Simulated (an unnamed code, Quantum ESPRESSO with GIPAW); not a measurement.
# ¹⁷O MAS NMR of Li₂Si₂O₅ at two fields

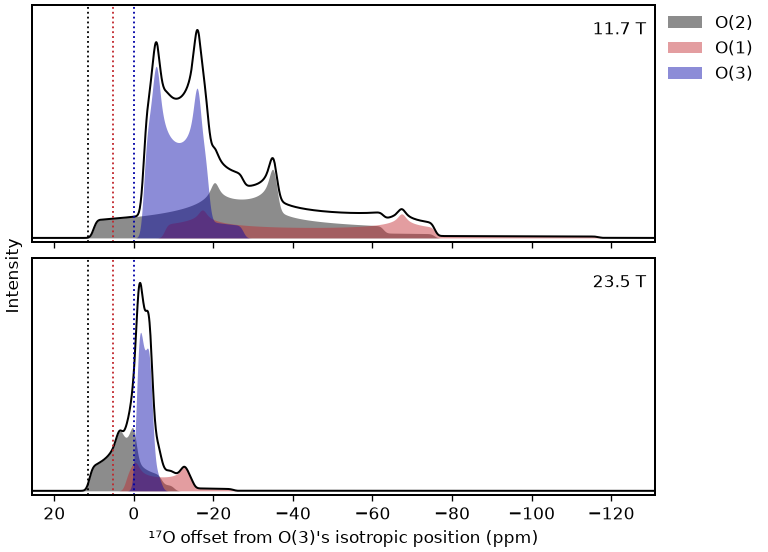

Li₂Si₂O₅ (space group Ccc2, No. 37). GIPAW with PBEsol, as programmed for Quantum ESPRESSO, gave the shielding tensors, after the atoms had been relaxed in the given cell. The field gradients at the nuclei come from a PBEsol calculation by the unnamed code on the same atoms. ¹⁷O has spin 5/2. Drawn is its central transition under fast spinning, to second order in the quadrupolar coupling, with 1.6 ppm of broadening; dotted lines mark the isotropic shifts.

```
site                             neighbours  atoms in the computed cell  offset (ppm)  C_Q (MHz)     η
O(2)        the bridge Si–O–Si (angle 129°)                           4          11.5       4.97  0.65
O(1)        the bridge Si–O–Si (angle 159°)                           2           5.3       6.09  0.14
O(3)  one Si and three Li at 1.59 to 1.93 Å                           4           0.0       2.88  0.20
```

The steps and horns of the line aren't separate sites; they belong to crystallites turned differently against the field. In silica, couplings of ¹⁷O computed this way come out about a tenth above measured ones. The second-order effect pulls the line to the right of its isotropic position, the centre of gravity of O(1) by 49.0 ppm at 11.7 T and by 12.2 ppm at 23.5 T. In ppm it falls with the square of the field, so the line also narrows by the same factor, 4.0. O(1) has the larger coupling and therefore the broader line of the set.

Wall times in the study that this comes from, which may hold more runs than are used here (PBEsol, Li2Si2O5, 18 atoms), on shared hosts:

| program | run | k-mesh | cutoff | hardware | wall time |
| --- | --- | --- | --- | --- | --- |
| unnamed code | SCF and fields at the nuclei | 3×3×4 | 420 eV | 4 threads of Arm Neoverse V1 | 6.1 s |

Each time is that of one step. Some steps read the files of earlier runs, which need not all be listed here.

[This study's Quantum ESPRESSO runs used a patched development version (8.0dev).]
